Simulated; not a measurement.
# Polarisability and absorbance of two-dimensional SiSe2 (model structure), part 2 of 2

Wanted: the polarisability per area and the absorbance of a SiSe2 (model structure) sheet. The structure is a model built here, which may or may not match a known phase.

DFT, PBE, plane-wave PAW, default files, scalar-relativistic, independent-particle optical response without local fields.

So far: Starting point; Relaxation.

**3. Ground state and bands**

First the ground state: is it a metal or has it a gap?

This step: DFT, PBE, plane-wave PAW, default files, scalar-relativistic, ground state.

The cell differs from the one that the last finished run ended in (c 29.505 → 17.870 Å).

input.yaml

```yaml
crystal:
  lattice:
    - [3.5080771663, 2.8e-09, 0.0]
    - [-1.7540385856, 3.0380839431, 0.0]
    - [0.0, 0.0, 17.87]
  atoms:
    - { symbol: Se, position: [0.3333333333, 0.6666666667, 0.4196111116] }
    - { symbol: Se, position: [0.6666666667, 0.3333333333, 0.5803888884] }
    - { symbol: Si, position: [0.0, 0.0, 0.5] }
kpoints:
  mp_grid: { grid: [9, 9, 1] }
  band_path:
    path:
      - [0.0, 0.0, 0.0]
      - [0.5, 0.0, 0.0]
      - [0.33333333, 0.33333333, 0.0]
      - [0.0, 0.0, 0.0]
    npoints: 20
scf:
  occupations: { method: fermi_dirac, width: 0.05 }
  n_extra_bands: 7
hamiltonian:
  xc: pbe
  pseudopotentials: { kind: paw }
output:
  forces: true
  stress: true
  populations: true
  write_bands: true
  write_density: true
  write_potential: true
  elf: true
  volumetric_format: npy
```

Command:

```bash
> dft run input.yaml --threads 4 --pin off --max-ram 8192MiB --backend cpu --events-out ev --progress --plain --runs-dir out
```

Numbers of over 12 decimals in the logs are rounded to 6 here.

The log of the run:

```text
[...]
Crystal: 3 atoms, lattice volume = 190.455 Å³
Basis set: ecut = 420 eV, 3725 PW (Γ), exchange–correlation on 48×48×240 points (8 copies of the dense FFT grid, shifted against one another)
Bands: 25, of which v1, the nominal top of the filled ones, is band 18 counted from 1 (17 counted from 0)
Symmetry: 12 space group operations
[...]
k-points: 12 of 81
[...]
SCF iter   1: F=—  HF=-11574.961938 eV  |F-HF|=—  |Δ(HF+E_count)|=         —  Δρ=1.13e-3  dr2=5.70e-3  ethr=1.77e-3  ⟨swp⟩=8.5  Hψ=1673  notcnv=0  defer=3
[...]
SCF iter   7: F=-11574.962733 eV  HF=-11574.962734 eV  |F-HF|=7.61e-8  |Δ(HF+E_count)|=   1.54e-7  Δρ=3.21e-6  dr2=8.97e-8  ethr=2.78e-10  ⟨swp⟩=17.5  Hψ=2395  notcnv=0
SCF 1 converged in 7 iterations: F = -11574.962733 eV  dr2 = 8.97e-8
[...]
NSCF: frozen V_eff on 61 k-points
SCF converged after 7 iterations
Free energy (F): -11574.962733 eV
[...]
Internal energy: -11574.962374 eV  (E = F + TS)
E sigma→0 (E₀):  -11574.962554 eV
Entropy (-TS):   -0.000359 eV (-0.120 meV/atom)
Fermi energy:    -0.755421 eV
[...]
--- Forces (eV/Å), atoms counted from 1 ---
  atom   1  Se     0.00000000    -0.00000000    -0.00039390
  atom   2  Se    -0.00000000     0.00000000     0.00039390
  atom   3  Si     0.00000000     0.00000000     0.00000000
  max |Σ_I F_I| component: 2.31e-18 eV/Å
--- Stress (GPa, compression-positive) ---
       -0.000514      -0.000000       0.000000
       -0.000000      -0.000514       0.000000
        0.000000       0.000000       0.000943
  P = ⅓ Tr σ = -0.0000 GPa (-0.000 kbar)
--- Band table (eV; the first three rows and the last of 12) ---
  k-point 0: bands = [... 14 lower, -1.5498, -1.5498, -1.3573, -1.3573, 1.1957, 2.4550, 3.2935, 3.2935, ... 3 higher]
  k-point 1: bands = [... 14 lower, -2.3869, -2.2297, -1.9940, -1.0443, 1.8833, 2.8243, 3.5913, 3.6261, ... 3 higher]
  k-point 2: bands = [... 14 lower, -3.3161, -3.0059, -2.2095, -1.1401, 1.1511, 3.3565, 4.2832, 4.5074, ... 3 higher]
  k-point 11: bands = [... 14 lower, -5.7535, -5.3268, -2.2496, -2.2496, 1.0013, 4.4726, 4.4726, 5.5109, ... 3 higher]
--- Löwdin populations: 3 sites ---
  site symbol       q [e]
     0     Se     16.1319
     1     Se     16.1319
     2     Si      3.5461
  spilling = 0.005280 (of n_electrons = 36.000000)
```

Wall time 1.9 s (4 threads of Arm Neoverse V2, shared host); peak memory 0.49 GiB; 6.9 s of CPU time.

Read-outs, printed or worked out from the files:

| Item | Value |
| --- | --- |
| free energy | -11574.9627 eV |
| Fermi energy | -0.7554 eV |
| gap by band count | 0.5707 eV |
| electrons | 36 |
| symmetry operations | 12 |
| gap on the path | 0.4802 eV |
| least direct gap on the path | 1.089 eV |

There is a gap, 0.48 eV on the path, so no carriers' term is needed.

The electronic bands at the labelled points (eV, zero at the Fermi level; v1 is the highest filled band, c1 the lowest empty one):

```tsv
point	v4	v3	v2	v1	c1	c2	c3	c4
Γ	-0.79	-0.79	-0.60	-0.60	1.95	3.21	4.05	4.05
M	-3.18	-3.09	-1.44	-0.89	0.20	3.94	4.62	5.25
K	-5.00	-4.57	-1.49	-1.49	1.76	5.23	5.23	6.27
Γ	-0.79	-0.79	-0.60	-0.60	1.95	3.21	4.05	4.05
```

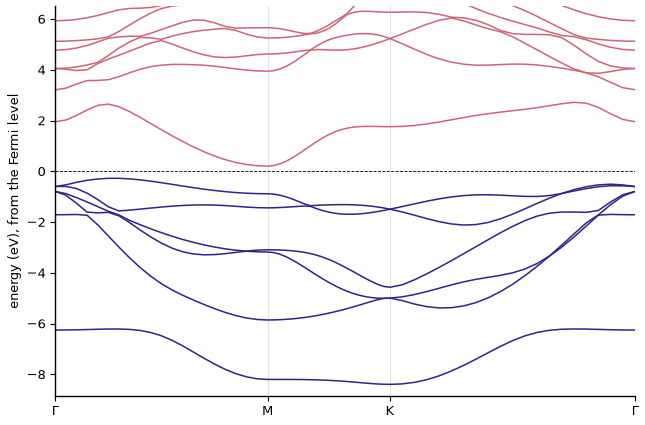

Electronic bands along the path; lines of filled and empty bands in two colours.

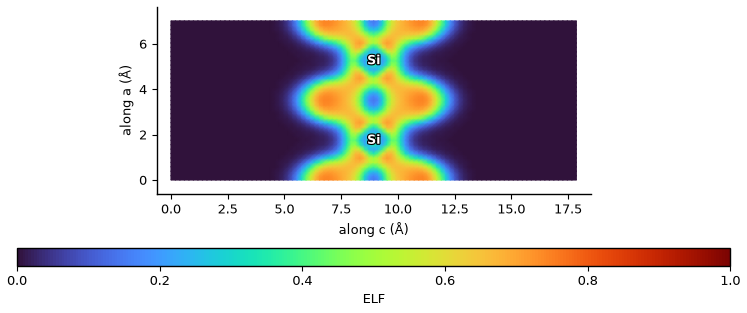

ELF in the ca plane at fractional y = 0.000, with atoms of Si within 0.2 Å of it. It is the smooth field of the valence electrons, not physical close to the nuclei. The map starts off the cell's origin, so that atoms lie inside it.

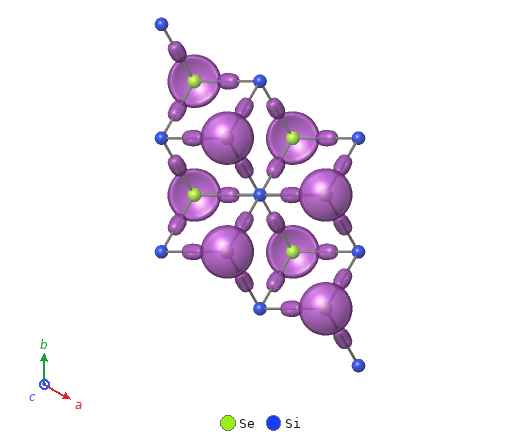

Surface of ELF = 0.81. 2×2×1 cells are drawn.

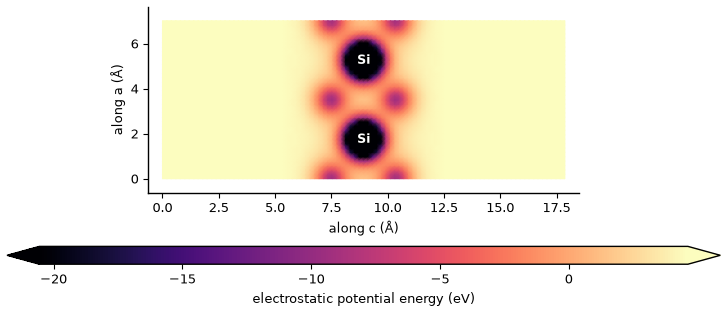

Electrostatic potential energy in the ca plane at fractional y = 0.000, with atoms of Si within 0.2 Å of it. With pseudopotentials it is smooth inside the atoms' cores, unlike the true potential. The map starts off the cell's origin, so that atoms lie inside it.

**4. Spectrum**

With the density converged, the vertical transitions are summed over the zone.

This step: DFT, PBE, plane-wave PAW, default files, scalar-relativistic, independent-particle optical response without local fields.

input.yaml, the sections that differ from step 3:

```yaml
kpoints:
  mp_grid: { grid: [9, 9, 1] }
scf:
  occupations: { method: fixed }
output:
  optics:
    e_range: [0, 20]
    de: 0.05
    sigma: 0.05
    nscf_kmesh: { grid: [15, 15, 1] }
    bands: { spectra_wanted_up_to: 20 }
# crystal, hamiltonian: as in step 3
```

The log of the run:

```text
[...]
Crystal: 3 atoms, lattice volume = 190.455 Å³
Basis set: ecut = 420 eV, 3725 PW (Γ)
Bands: 22, of which v1, the nominal top of the filled ones, is band 18 counted from 1 (17 counted from 0)
Symmetry: 12 space group operations
[...]
k-points: 12 of 81
[...]
SCF iter   1: F=—  HF=-11574.961246 eV  |F-HF|=—  |Δ(HF+E_count)|=         —  Δρ=1.09e-3  dr2=4.56e-3  ethr=1.77e-3  ⟨swp⟩=5.5  Hψ=1186  notcnv=0  defer=19
[...]
SCF iter   9: F=-11574.962720 eV  HF=-11574.962720 eV  |F-HF|=1.46e-11  |Δ(HF+E_count)|=  5.46e-12  Δρ=3.10e-8  dr2=1.00e-12  ethr=1.00e-12  ⟨swp⟩=6.7  Hψ=1257  notcnv=0
SCF 1 converged in 9 iterations: F = -11574.962720 eV  dr2 = 1.00e-12
[...]
output.optics: what the bands over the 79 summed would add to eps1, eps2 and the energy-loss function is held between a lower and an upper bound (5 Lanczos steps). eps1, eps2 and their loss function (loss_summed_bands) are given on every row as the summed bands alone make them. Along an axis, on a row where the two bounds hold the loss function to about 1 % of the greater of itself and 0.5 % of |1/eps|, its cell (loss_completed) is given, with the completed eps1 and eps2 that it is formed of (a cell that is left empty reads nan in the table and null in the record). The two bounds hold it so along every axis on all 401 rows up to 20.000 eV. [rest of the remark cut]
SCF converged after 9 iterations
Free energy (F): -11574.962720 eV
[...]
Internal energy: -11574.962720 eV  (E = F + TS)
E sigma→0 (E₀):  -11574.962720 eV
Fermi energy:    -1.043817 eV
[...]
--- Band table (eV; the first three rows and the last of 12) ---
  k-point 0: bands = [... 14 lower, -1.5494, -1.5494, -1.3569, -1.3569, 1.1962, 2.4554, 3.2939, 3.2939]
  k-point 1: bands = [... 14 lower, -2.3866, -2.2293, -1.9935, -1.0438, 1.8838, 2.8249, 3.5917, 3.6268]
  k-point 2: bands = [... 14 lower, -3.3157, -3.0055, -2.2092, -1.1397, 1.1515, 3.3572, 4.2836, 4.5091]
  k-point 11: bands = [... 14 lower, -5.7531, -5.3264, -2.2493, -2.2493, 1.0016, 4.4729, 4.4729, 5.5112]
```

It took 17 s on 4 threads; peak memory 1.1 GiB.

This step gave:

* static polarisability along x: 5.177 Å
* onset (0.5 % absorbance, or the direct gap if higher): 1.357 eV
* strongest absorbance peak: 4.900 eV
* peak absorbance: 30.12 %
* least direct gap on the mesh: 1.108 eV
* bands summed: 79
* spectra valid up to: 25.82 eV
* program's estimate of the k-sum error in Im epsilon: 0.1 %
* electrons in the f-sum: 16.23

The absorbance of the free sheet, E ∥ x or y has structure finer than the step of the table below, so its rows give means over 1 eV, whole bins alone (the curve runs from 0 to 20 eV). Peaks (eV: height): 3.0: 8.34, 4.1: 24.7, 4.9: 30.1, 6.7: 18.9, 7.8: 13.2.

Table of absorbance of the free sheet, E ∥ x or y by photon energy; means over each step:

```tsv
photon energy (eV)	absorbance of the free sheet, E ∥ x or y (%)
1	0.161
2	1.45
3	6.30
4	18.2
5	20.3
6	17.8
7	12.3
8	10.8
9	8.52
10	4.84
11	4.35
12	4.71
13	3.83
14	3.74
15	2.41
16	2.22
17	1.96
18	1.80
19	1.63
```

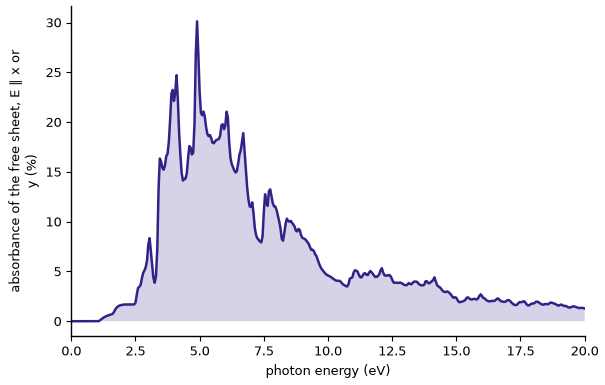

Absorbance of the free sheet, E ∥ x or y against photon energy.

The Im polarisability per area, E ∥ x or y has structure finer than the step of the table below, so its rows give means over 1 eV, whole bins alone (the curve runs from 0 to 20 eV). Peaks (eV: height): 3.0: 4.72, 4.1: 12.9, 4.9: 14.5.

Im polarisability per area, E ∥ x or y against photon energy; means over each step:

```tsv
photon energy (eV)	Im polarisability per area, E ∥ x or y (Å)
1	0.190
2	1.14
3	3.53
4	9.07
5	8.28
6	5.82
7	3.29
8	2.42
9	1.65
10	0.808
11	0.649
12	0.649
13	0.482
14	0.437
15	0.260
16	0.224
17	0.185
18	0.160
19	0.137
```

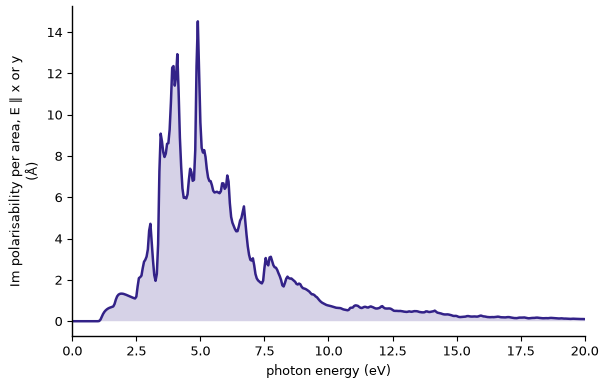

Im polarisability per area, E ∥ x or y against photon energy.

Re polarisability per area, E ∥ x or y against photon energy:

```tsv
photon energy (eV)	Re polarisability per area, E ∥ x or y (Å)
0	5.18
2	6.20
4	3.75
6	-1.83
8	-2.58
10	-1.79
12	-1.04
14	-0.871
16	-0.712
18	-0.529
20	-0.460
```

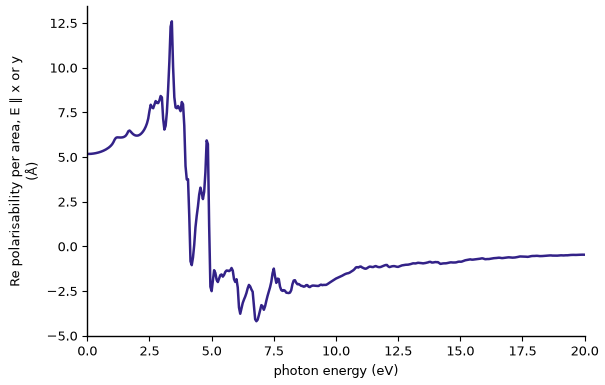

Re polarisability per area, E ∥ x or y, plotted against photon energy.

**5. Static response with local fields**

A static field by perturbation theory: the induced potential is included, and the Born charges come with it.

This step: DFT, PBE, plane-wave PAW, default files, scalar-relativistic, static field response by perturbation theory with local fields.

input.yaml, the sections that differ from step 4:

```yaml
crystal:
  lattice:
    - [3.5080771663, 2.8e-09, 0.0]
    - [-1.7540385856, 3.0380839431, 0.0]
    - [0.0, 0.0, 17.87]
  atoms:
    - { symbol: Se, position: [0.3333333333, 0.6666666667, 0.4196111116] }
    - { symbol: Se, position: [0.6666666667, 0.3333333333, 0.5803888884] }
    - { symbol: Si, position: [0.0, 0.0, 0.5] }
  periodic: [true, true, false]
dielectric: {}
# kpoints, scf, hamiltonian: as in step 4
# output: removed
```

The log of the run:

```text
[...]
Warning: crystal.symmetry: narrowed to the stabiliser of the run's FFT grids — unitary ops 12 → 6. A dielectric: run reduces its k-points by its symmetry operations and, unless it solves one direction alone, fills in the field directions that it does not solve by them, which is exact only for operations that map its FFT grids onto themselves: under any other, a row that it fills in would bear another direction's share of the grids' error, or an atom's Born charges a like atom's. Excluded: 6 operations. The run can therefore solve more perturbations, solve them on more k-points, or both, and cost more. [rest of the remark cut]
[...]
Crystal: 3 atoms, lattice volume = 314.898 Å³
Basis set: ecut = 420 eV, 6141 PW (Γ), exchange–correlation on 48×48×400 points (8 copies of the dense FFT grid, shifted against one another)
Bands: 22, of which v1, the nominal top of the filled ones, is band 18 counted from 1 (17 counted from 0)
Symmetry: 12 space group operations
k-points: 25 of 81 (irreducible under 2 space group operations, time reversal used)
[...]
SCF iter   1: F=—  HF=-11574.963514 eV  |F-HF|=—  |Δ(HF+E_count)|=         —  Δρ=8.38e-4  dr2=4.16e-3  ethr=1.77e-3  ⟨swp⟩=7.3  Hψ=3041  notcnv=0  defer=47
[...]
SCF iter   8: F=-11574.962680 eV  HF=-11574.962680 eV  |F-HF|=3.20e-10  |Δ(HF+E_count)|=  3.27e-10  Δρ=8.57e-8  dr2=3.13e-11  ethr=1.00e-12  ⟨swp⟩=15.6  Hψ=3455  notcnv=0
SCF 1 converged in 8 iterations: F = -11574.962680 eV  dr2 = 3.13e-11
[...]
DFPT response loops at Γ: preconditioner auto → none (the input reference at scf.mixing.eps_inf says where Resta's filter doesn't serve); β = 0.50; Broyden in place of MSR1
── the response to a field inside a basis, on 12×12×1 k-points: an SCF that follows is theirs, and a resumed run solves both again ──
Bands: 19, of which v1, the nominal top of the filled ones, is band 18 counted from 1 (17 counted from 0)
k-points: 42 of 144 (irreducible under 2 space group operations, time reversal used)
[...]
Eigensolver: Dense (42 Hₖ)
SCF iter   1: F=—  HF=-11574.958862 eV  |F-HF|=—  |Δ(HF+E_count)|=         —  Δρ=5.54e-5  dr2=4.56e-6  ethr=1.00e-1
[...]
SCF iter   4: F=-11574.958865 eV  HF=-11574.958865 eV  |F-HF|=1.06e-8  |Δ(HF+E_count)|=   8.40e-8  Δρ=3.34e-6  dr2=4.43e-8  ethr=2.70e-9
SCF 1 converged in 4 iterations: F = -11574.958865 eV  dr2 = 4.43e-8
[...]
SCF converged after 8 iterations
Free energy (F): -11574.962680 eV
[...]
Internal energy: -11574.962680 eV  (E = F + TS)
E sigma→0 (E₀):  -11574.962680 eV
Fermi energy:    -5.665749 eV
[...]
--- Band table (eV; the first three rows and the last of 25) ---
  k-point 0: bands = [... 14 lower, -6.1713, -6.1713, -5.9788, -5.9788, -3.4258, -2.1666, -1.3281, -1.3281]
  k-point 1: bands = [... 14 lower, -7.0086, -6.8512, -6.6155, -5.6657, -2.7382, -1.7970 (-1.7970°), -1.0303, -0.9943]
  k-point 2: bands = [... 14 lower, -7.9376, -7.6274, -6.8311, -5.7616, -3.4705, -1.2648, -0.3384, -0.1226]
  k-point 24: bands = [... 14 lower, -9.6671, -8.4424, -7.4909, -6.3145, -3.2065, -1.1886, 0.4404, 0.6157]
  ° read free of the cell's end (the report's vacuum.weakly_bound_levels)
--- Dielectric response (ions clamped): 3 representative field directions + reference, inside a basis on a mesh of 144 k-points (Σ response iterations 15) ---
  ε∞ (high-frequency dielectric tensor):
        3.051008     0.000000     0.000000
        0.000000     3.051008    -0.000000
        0.000000    -0.000000     1.172397
  α∞ (the layer's polarisability for a field applied outside it; Å, Gaussian; ε∞ is over the cell's 29.546 Å):
        4.822354     0.000000     0.000000
        0.000000     4.822354    -0.000000
        0.000000    -0.000000     0.405342
  Born effective charges Z* (e; rows j = field, columns β = displacement):
    site 0:
        -2.18109   -0.00000    0.00000
        -0.00000   -2.18109    0.00000
         0.00000    0.00000   -0.12184
    site 1:
        -2.18109   -0.00000    0.00000
        -0.00000   -2.18109    0.00000
         0.00000    0.00000   -0.12184
    site 2:
         4.36218    0.00000   -0.00000
         0.00000    4.36218   -0.00000
        -0.00000   -0.00000    0.24369
  Z* charge neutrality: 7.747e-3 e pre-enforcement
  solved inside a basis spanned on kpoints, on 12×12×1 k-points, its susceptibility summed on 16×16×1: ε∞ is read to err by 1.3e-2, Z* by 4.4e-2 e (field_mesh: kpoints solves on kpoints); Z* is corrected for what the basis lacks
```

Run time: 39 s. Hardware: 4 threads; peak memory 1.2 GiB; 2.4 min of CPU time.

Numbers from this step:

| Quantity | Value |
| --- | --- |
| static polarisability along x | 4.822 Å |

Polarisability per area with local fields (Å):

```
4.82 0.00 0.00
0.00 4.82 0.00
0.00 0.00 0.41
```

Diagonal elements. Born, by row:

```tsv
atom	Z*xx (e)	Z*yy (e)	Z*zz (e)
Se1	-2.181	-2.181	-0.122
Se2	-2.181	-2.181	-0.122
Si3	4.362	4.362	0.244
```

The principal values of the polarisability per area with local fields are 0.41, 4.82 and 4.82 Å.

**6. Summary of results**

```yaml
gap_on_the_path: 0.480 eV
least_direct_gap_on_the_path: 1.09 eV
static_polarisability_along_x: 5.18 Å
onset_0p5_absorbance_or_the_direct_gap_if_higher: 1.36 eV
strongest_absorbance_peak: 4.90 eV
peak_absorbance: 30.1 %
static_polarisability_along_x_static_response_with_local_fields: 4.82 Å
```

What this shows: At this level (PBE, independent particles) the SiSe2 sheet has a static in-plane polarisability of 5.18 Å (4.82 Å with local fields) and absorbs 1.7 % of green light at normal incidence. The gap is indirect (0.48 eV), so absorption without phonons can begin only at the direct gap of 1.09 eV. In the base run the highest peak of the absorbance is 30.1 % of normally incident light, at 4.90 eV (E ∥ x, up to 20 eV). With local fields and the functional's kernel the static response is 4.82 against 5.18 for independent particles (-7 %). In the base spectrum excitons and phonon-assisted transitions are missing, and so are local fields; PBE gaps are as a rule too small, which pulls the onset down and the polarisability up. In the base run ε includes the program's bounded estimate of what the bands above those summed add. In the base run the cell is 17.9 Å high, and the in-plane polarisability is (ε − 1) times that height over 4π; a run in another cell uses its own height.

[Logs are printed without paths, hosts, clocks, repeated set-up lines and the standing remarks that a program may print on its own settings, such as how far it seeks lower states.]

[Hosts, paths, dates, database ids (printed as entryN), source tags and the programs' standing remarks are cut or masked in the printed files.]
